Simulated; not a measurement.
# Geometry relaxation of LuCd (part 1 of 2)

- system: LuCd (Pm-3m, 2 atoms in the cell)
- method: DFT, PBEsol, PAW with the program's default frozen-core files, scalar-relativistic, no spin polarisation

The structure derives from a Materials Project entry. It belongs to a series of runs on one base structure; here: cell and atoms relaxed, PAW files. Figures and captions count atoms from 1; the log counts them from 0 in places.

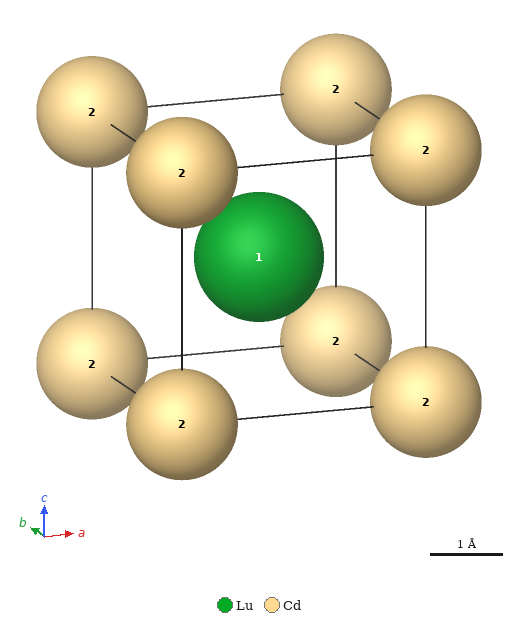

**Figure 1.** The starting structure (spheres-only view of the cell of the calculation, seen slightly off an axis; atoms are numbered from 1 in the order of the input).

The input
```yaml
crystal:
  lattice:
    - [3.64099005, 0.0, 0.0]
    - [0.0, 3.64099005, 0.0]
    - [0.0, 0.0, 3.64099005]
  atoms:
    - { symbol: Lu, position: [0.5, 0.5, 0.5] }
    - { symbol: Cd, position: [0.0, 0.0, 0.0] }
kpoints:
  mp_grid: { grid: [11, 11, 11] }
scf:
  occupations: { method: fermi_dirac, width: 0.05 }
hamiltonian:
  xc: pbesol
  pseudopotentials: { kind: paw }
output:
  forces: true
  stress: true
  write_density: true
  write_potential: true
  elf: true
  volumetric_format: npy
relax:
  f_tol: 0.005
  max_steps: 50
  cell: {}
```

Run on 1 thread of Arm Neoverse V1, 112 GiB of memory available, shared host.

Run as:
```bash
dft run input.yaml --threads 1 --pin off --max-ram 2048MiB --backend cpu --events-out ev --progress --plain --runs-dir out
```

The program's output
```
Engine: dft, aarch64-unknown-linux-gnu
Pseudopotentials: kind: paw
Pseudopotential: Lu, paw, valence charge 25, recommended cutoff 420 eV (normal), Lu.paw
Pseudopotential: Cd, paw, valence charge 20, recommended cutoff 420 eV (normal), Cd.paw
Functional definition: PBEsol
  exchange = pbesol_x
  correlation = pbesol_c
Crystal: 2 atoms, lattice volume = 48.268 Å³
Basis set: ecut = 420 eV, 949 PW (Γ), exchange–correlation on 50×50×50 points (8 copies of the dense FFT grid, shifted against one another)
Bands: 27, of which v1, the nominal top of the filled ones, is band 23 counted from 1 (22 counted from 0)
Symmetry: 48 space group operations
Space group: Pm-3m (ITA 221), of the structure as read, at distance tolerance 3.6e-5 Å
k-points: 56 of 1331
Non-local potential: Lu, projectors of the file, l = 0: 3, l = 1: 2, l = 2: 2, l = 3: 3
Non-local potential: Cd, projectors of the file, l = 0: 3, l = 1: 2, l = 2: 2, l = 3: 1
PAW form: soft (Blöchl's): semilocal exchange-correlation on the pseudo side does not see the compensation charge
PAW frozen core: Lu, regenerated for the run's functional, and the local potential with it (the file was generated under x = pbe(κ = 0.804, μ = 0.2195149727645171), c = pbe(β = 0.06672455060314922))
PAW frozen core: Cd, regenerated for the run's functional, and the local potential with it (the file was generated under x = pbe(κ = 0.804, μ = 0.2195149727645171), c = pbe(β = 0.06672455060314922))
PAW one-centre angular grid: Lu, 590 points (default); XC on 64 Gauss nodes
PAW one-centre angular grid: Cd, 590 points (default); XC on 64 Gauss nodes
Initial density: superposition of atomic densities (neutral atoms: chi_scale 0, normalization atom), corrected by the library's trained network
Initial wavefunctions: pseudopotential atomic-orbital guess
Functional: x = pbesol(κ = 0.804, μ = 0.12345679012345678), c = pbesol(β = 0.046)
SCF iter   1: F=—  HF=-22796.156771 eV  |F-HF|=—  |Δ(HF+E_count)|=         —  Δρ=4.40e-3  dr2=7.59e-3  ethr=1.77e-3  ⟨swp⟩=5.1  Hψ=7516  notcnv=0
preconditioner: auto → Kerker (q_TF=auto, 2.697 Å⁻¹)  [metal: Δε(μ)=0.069 eV  Ē_g=12.352 eV  σ=0.050 eV  W_gap=0.32  n_scr=18 (ndim 8)  ℏωp=31.6 eV  f_vac=0.000  D(μ)=1.13/eV (n_scr^D=6)]
SCF iter   2: F=—  HF=-22796.153262 eV  |F-HF|=—  |Δ(HF+E_count)|=   3.51e-3  Δρ=1.46e-3  dr2=8.11e-4  ethr=1.69e-5  ⟨swp⟩=2.3  Hψ=3467  notcnv=0
SCF iter   3: F=—  HF=-22796.153151 eV  |F-HF|=—  |Δ(HF+E_count)|=   1.10e-4  Δρ=5.88e-4  dr2=8.53e-5  ethr=1.80e-6  ⟨swp⟩=2.1  Hψ=2770  notcnv=0
SCF iter   4: F=—  HF=-22796.153109 eV  |F-HF|=—  |Δ(HF+E_count)|=   4.23e-5  Δρ=3.72e-4  dr2=2.77e-5  ethr=1.90e-7  ⟨swp⟩=3.1  Hψ=3649  notcnv=0
SCF iter   5: F=—  HF=-22796.153120 eV  |F-HF|=—  |Δ(HF+E_count)|=   1.07e-5  Δρ=1.54e-4  dr2=6.97e-6  ethr=6.15e-8  ⟨swp⟩=2.3  Hψ=2470  notcnv=0
SCF iter   6: F=—  HF=-22796.153119 eV  |F-HF|=—  |Δ(HF+E_count)|=   8.16e-7  Δρ=3.99e-5  dr2=4.86e-7  ethr=1.55e-8  ⟨swp⟩=2.0  Hψ=2520  notcnv=0
SCF iter   7: F=-22796.153119 eV  HF=-22796.153119 eV  |F-HF|=1.02e-8  |Δ(HF+E_count)|=   7.41e-8  Δρ=6.70e-6  dr2=1.49e-8  ethr=2.22e-10  ⟨swp⟩=11.6  Hψ=15973  notcnv=0
SCF 1 converged in 7 iterations: F = -22796.153119 eV  dr2 = 1.49e-8
  greatest PAW one-centre occupation: 1.000 electrons in one spin orbital (limit 2), on the Cd atom at site 1 (counted from 0), in its partial waves of l = 0
relax step   1: F+E_penalty+E_count = -22796.15311897 eV  Δ(F+E_penalty+E_count) = +0.000e0 eV  max|allowed force component| = 5.259e-29 eV/Å  Δτ_max = 0.0000 Å  P = -1.859 GPa  Ω = 48.268 Å³  (7 SCF iters, dr2 threshold 1.00e-7 eV, accepted)
Crystal: 2 atoms, lattice volume = 46.259 Å³
Basis set: ecut = 420 eV, 895 PW (Γ), exchange–correlation on 50×50×50 points (8 copies of the dense FFT grid, shifted against one another)
Initial density: handed on by an earlier stage of this run
Initial wavefunctions: those handed on with the density
iter 1 solved again at ethr=2.73e-5 eV; its pass at ethr=3.10e-3 eV (dr2=1.23e-2 eV) is discarded
SCF iter   1: F=—  HF=-22796.163780 eV  |F-HF|=—  |Δ(HF+E_count)|=         —  Δρ=4.09e-3  dr2=1.25e-2  ethr=2.73e-5  ⟨swp⟩=2.1  Hψ=10646  notcnv=0
preconditioner: auto → Kerker (q_TF=auto, 2.716 Å⁻¹)  [metal: Δε(μ)=0.067 eV  Ē_g=12.439 eV  σ=0.050 eV  W_gap=0.31  n_scr=18 (ndim 8)  ℏωp=32.3 eV  f_vac=0.000  D(μ)=1.18/eV (n_scr^D=6)]
SCF iter   2: F=—  HF=-22796.160606 eV  |F-HF|=—  |Δ(HF+E_count)|=   3.17e-3  Δρ=1.81e-3  dr2=3.45e-3  ethr=2.73e-5  ⟨swp⟩=2.0  Hψ=1998  notcnv=0
SCF iter   3: F=—  HF=-22796.159586 eV  |F-HF|=—  |Δ(HF+E_count)|=   1.02e-3  Δρ=6.92e-4  dr2=2.79e-4  ethr=7.66e-6  ⟨swp⟩=2.0  Hψ=2340  notcnv=0
SCF iter   4: F=—  HF=-22796.159525 eV  |F-HF|=—  |Δ(HF+E_count)|=   6.02e-5  Δρ=1.96e-4  dr2=2.59e-5  ethr=6.20e-7  ⟨swp⟩=2.0  Hψ=2796  notcnv=0
SCF iter   5: F=—  HF=-22796.159506 eV  |F-HF|=—  |Δ(HF+E_count)|=   1.91e-5  Δρ=1.46e-4  dr2=8.35e-6  ethr=5.76e-8  ⟨swp⟩=3.0  Hψ=3155  notcnv=0
SCF iter   6: F=—  HF=-22796.159507 eV  |F-HF|=—  |Δ(HF+E_count)|=   5.85e-7  Δρ=1.11e-4  dr2=5.64e-6  ethr=1.86e-8  ⟨swp⟩=2.3  Hψ=2822  notcnv=0
SCF iter   7: F=-22796.159505 eV  HF=-22796.159505 eV  |F-HF|=8.02e-8  |Δ(HF+E_count)|=   2.03e-6  Δρ=1.73e-5  dr2=1.30e-7  ethr=4.44e-10  ⟨swp⟩=10.8  Hψ=16821  notcnv=0
SCF 2 converged in 7 iterations: F = -22796.159505 eV  dr2 = 1.30e-7
  Residual-converged pass: ⟨swp⟩=1.0  Hψ=1737  notcnv=0  max |occ|·‖R‖ = 7.1e-9 eV (tolerance 1.0e-8 eV)  dr2=1.30e-7  dr2_onsite=6.88e-8  max |Δocc| = 3.4e-12
relax step   2: F+E_penalty+E_count = -22796.15950478 eV  Δ(F+E_penalty+E_count) = -6.386e-3 eV  max|allowed force component| = 1.275e-29 eV/Å  Δτ_max = 0.0000 Å  P = +1.050 GPa  Ω = 46.259 Å³  energy of the carried Pulay correction = +5.939e-4 eV  (7 SCF iters, dr2 threshold 2.00e-7 eV, accepted)
Crystal: 2 atoms, lattice volume = 46.965 Å³
Basis set: ecut = 420 eV, 925 PW (Γ), exchange–correlation on 50×50×50 points (8 copies of the dense FFT grid, shifted against one another)
iter 1 solved again at ethr=3.82e-6 eV; its pass at ethr=3.10e-3 eV (dr2=1.72e-3 eV) is discarded
SCF iter   1: F=—  HF=-22796.162027 eV  |F-HF|=—  |Δ(HF+E_count)|=         —  Δρ=1.50e-3  dr2=1.70e-3  ethr=3.82e-6  ⟨swp⟩=3.1  Hψ=9788  notcnv=0
preconditioner: auto → Kerker (q_TF=auto, 2.709 Å⁻¹)  [metal: Δε(μ)=0.068 eV  Ē_g=12.455 eV  σ=0.050 eV  W_gap=0.31  n_scr=18 (ndim 8)  ℏωp=32.1 eV  f_vac=0.000  D(μ)=1.12/eV (n_scr^D=6)]
SCF iter   2: F=—  HF=-22796.161601 eV  |F-HF|=—  |Δ(HF+E_count)|=   4.26e-4  Δρ=6.57e-4  dr2=4.62e-4  ethr=3.78e-6  ⟨swp⟩=2.0  Hψ=2044  notcnv=0
SCF iter   3: F=—  HF=-22796.161460 eV  |F-HF|=—  |Δ(HF+E_count)|=   1.41e-4  Δρ=2.49e-4  dr2=4.35e-5  ethr=1.03e-6  ⟨swp⟩=2.0  Hψ=2322  notcnv=0
SCF iter   4: F=—  HF=-22796.161461 eV  |F-HF|=—  |Δ(HF+E_count)|=   1.32e-6  Δρ=5.63e-5  dr2=2.38e-6  ethr=9.66e-8  ⟨swp⟩=2.1  Hψ=2743  notcnv=0
SCF iter   5: F=—  HF=-22796.161457 eV  |F-HF|=—  |Δ(HF+E_count)|=   3.82e-6  Δρ=5.23e-5  dr2=9.49e-7  ethr=5.29e-9  ⟨swp⟩=3.0  Hψ=3187  notcnv=0
SCF iter   6: F=-22796.161457 eV  HF=-22796.161457 eV  |F-HF|=1.45e-7  |Δ(HF+E_count)|=   1.34e-7  Δρ=1.67e-5  dr2=1.37e-7  ethr=4.44e-10  ⟨swp⟩=9.8  Hψ=14978  notcnv=0
SCF 3 converged in 6 iterations: F = -22796.161457 eV  dr2 = 1.37e-7
relax step   3: F+E_penalty+E_count = -22796.16145702 eV  Δ(F+E_penalty+E_count) = -1.952e-3 eV  max|allowed force component| = 5.180e-29 eV/Å  Δτ_max = 0.0000 Å  P = -0.052 GPa  Ω = 46.965 Å³  energy of the carried Pulay correction = +3.824e-4 eV  (6 SCF iters, dr2 threshold 2.00e-7 eV, accepted)
Crystal: 2 atoms, lattice volume = 46.931 Å³
iter 1 solved again at ethr=8.13e-9 eV; its pass at ethr=3.10e-3 eV (dr2=3.66e-6 eV) is discarded
SCF iter   1: F=—  HF=-22796.161456 eV  |F-HF|=—  |Δ(HF+E_count)|=         —  Δρ=8.47e-5  dr2=5.16e-6  ethr=8.13e-9  ⟨swp⟩=3.2  Hψ=8748  notcnv=0
preconditioner: auto → Kerker (q_TF=auto, 2.709 Å⁻¹)  [metal: Δε(μ)=0.068 eV  Ē_g=12.443 eV  σ=0.050 eV  W_gap=0.31  n_scr=18 (ndim 8)  ℏωp=32.1 eV  f_vac=0.000  D(μ)=1.13/eV (n_scr^D=6)]
SCF iter   2: F=—  HF=-22796.161473 eV  |F-HF|=—  |Δ(HF+E_count)|=   1.66e-5  Δρ=3.46e-5  dr2=1.24e-6  ethr=8.13e-9  ⟨swp⟩=2.0  Hψ=2146  notcnv=0
SCF iter   3: F=—  HF=-22796.161473 eV  |F-HF|=—  |Δ(HF+E_count)|=   3.48e-7  Δρ=1.58e-5  dr2=1.40e-7  ethr=2.76e-9  ⟨swp⟩=2.1  Hψ=2494  notcnv=0
SCF iter   4: F=—  HF=-22796.161473 eV  |F-HF|=—  |Δ(HF+E_count)|=   1.48e-8  Δρ=8.34e-6  dr2=4.12e-8  ethr=3.12e-10  ⟨swp⟩=3.1  Hψ=3224  notcnv=0
SCF iter   5: F=-22796.161473 eV  HF=-22796.161473 eV  |F-HF|=7.49e-10  |Δ(HF+E_count)|=   6.97e-8  Δρ=3.01e-6  dr2=2.77e-9  ethr=1.50e-11  ⟨swp⟩=8.7  Hψ=13962  notcnv=0
SCF 4 converged in 5 iterations: F = -22796.161473 eV  dr2 = 2.77e-9
relax step   4: F+E_penalty+E_count = -22796.16147264 eV  Δ(F+E_penalty+E_count) = -1.562e-5 eV  max|allowed force component| = 9.466e-30 eV/Å  Δτ_max = 0.0000 Å  P = -0.001 GPa  Ω = 46.931 Å³  energy of the carried Pulay correction = +3.925e-4 eV  (5 SCF iters, dr2 threshold 6.73e-9 eV, accepted)
Initial wavefunctions: pseudopotential atomic-orbital guess (no wavefunctions were taken with the density)
iter 1 solved again at ethr=1.81e-9 eV; its pass at ethr=3.10e-3 eV (dr2=8.13e-7 eV) is discarded
SCF iter   1: F=—  HF=-22796.161072 eV  |F-HF|=—  |Δ(HF+E_count)|=         —  Δρ=4.99e-5  dr2=2.05e-7  ethr=1.81e-9  ⟨swp⟩=6.1  Hψ=15854  notcnv=0
SCF iter   2: F=—  HF=-22796.161091 eV  |F-HF|=—  |Δ(HF+E_count)|=   1.86e-5  Δρ=3.05e-5  dr2=1.58e-7  ethr=4.56e-10  ⟨swp⟩=3.1  Hψ=3217  notcnv=0
SCF iter   3: F=—  HF=-22796.161091 eV  |F-HF|=—  |Δ(HF+E_count)|=   2.48e-8  Δρ=1.62e-5  dr2=2.95e-8  ethr=3.50e-10  ⟨swp⟩=2.9  Hψ=3109  notcnv=0
SCF iter   4: F=—  HF=-22796.161091 eV  |F-HF|=—  |Δ(HF+E_count)|=   4.54e-9  Δρ=8.01e-6  dr2=6.97e-9  ethr=6.55e-11  ⟨swp⟩=2.2  Hψ=2647  notcnv=0
SCF iter   5: F=—  HF=-22796.161091 eV  |F-HF|=—  |Δ(HF+E_count)|=  9.46e-11  Δρ=2.30e-6  dr2=6.77e-10  ethr=1.55e-11  ⟨swp⟩=2.0  Hψ=2632  notcnv=0
SCF iter   6: F=—  HF=-22796.161091 eV  |F-HF|=—  |Δ(HF+E_count)|=  1.78e-10  Δρ=5.51e-7  dr2=7.49e-11  ethr=1.50e-12  ⟨swp⟩=3.3  Hψ=3349  notcnv=0
SCF iter   7: F=-22796.161091 eV  HF=-22796.161091 eV  |F-HF|=1.09e-11  |Δ(HF+E_count)|=  7.28e-12  Δρ=1.02e-7  dr2=5.80e-12  ethr=1.00e-12  ⟨swp⟩=8.4  Hψ=10274  notcnv=0
SCF 5 converged in 7 iterations: F = -22796.161091 eV  dr2 = 5.80e-12
relax step   5: F+E_penalty+E_count = -22796.16109064 eV  Δ(F+E_penalty+E_count) = +3.820e-4 eV  max|allowed force component| = 3.944e-30 eV/Å  Δτ_max = 0.0000 Å  P = -0.003 GPa  Ω = 46.931 Å³  stress off target by 3.34e-3 GPa  SCF on the basis re-selected at this cell (its energy is not comparable with the rows above)  (7 SCF iters)
```

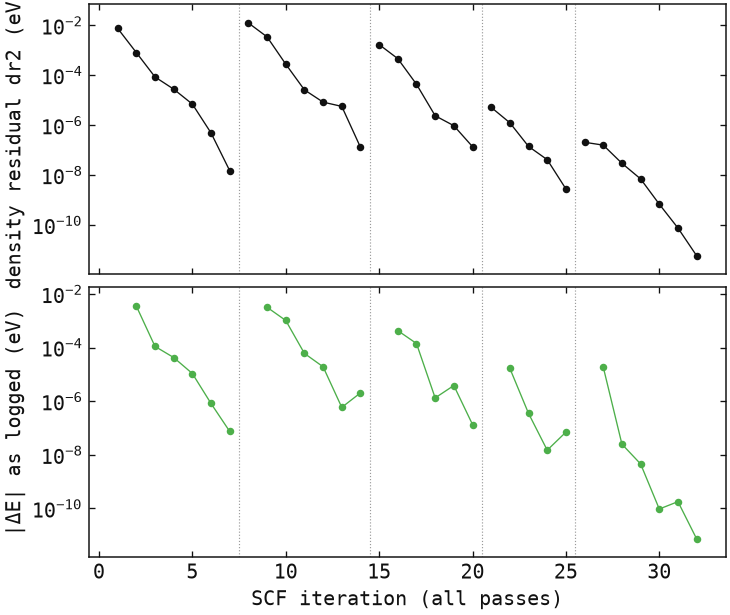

**Figure 2.** Convergence of the self-consistent field: density residual dr2 and size of the energy change against the SCF iteration. The dotted lines part the SCF passes of the relaxation: geometry steps, rejected trials and re-solves on a re-selected basis. The 5 passes take 5 to 7 iterations each, 32 in all.

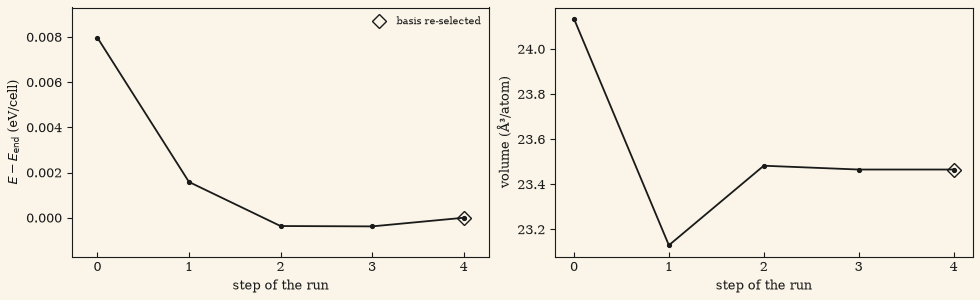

**Figure 3.** Progress of the relaxation, step by step (the first geometry is step 0 here and step 1 in the log).

The run behind this (2 atoms in its input) needed 30 s on one thread of Arm Neoverse V1. The machine was shared, so the time is rough. The program was a development build.
